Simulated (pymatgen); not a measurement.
# Al₂CoO₄: X-ray powder diffraction

Al₂CoO₄ is cubic, space group Fd3̄m (No. 227). What is shown is a simulation from the crystal structure: Cu Kα₁ radiation (1.5406 Å), from 5° to 85°, kinematic theory, B factors of 0.7 to 0.8 Å². Lines under 1 % of the strongest are left out. Each line is drawn as a peak 0.32° wide.

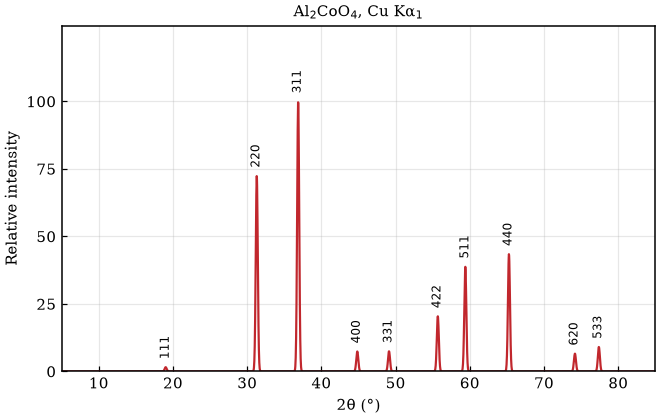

## Exercises

1. Which spacing of lattice planes gives the strongest line?
2. Where would the line at 59.38° stand with Mo Kα radiation (0.71073 Å)?
3. The line at 59.38° is (511). How long is the edge of the cubic cell?

## Answers

1. d = λ / (2 sin θ) = 1.5406 / (2 × sin 18.430°) = 2.437 Å; the planes are (311).
2. The spacing stays at 1.555 Å, so sin θ = 0.71073 / (2 × 1.555) = 0.2285 and 2θ = 26.4°.
3. a = d√27 = 1.555 × 5.196 = 8.08 Å.

Measured cost: 3.4 s on 1 thread of Arm Neoverse N1, shared host (pymatgen, X-ray powder pattern, Al2CoO4).
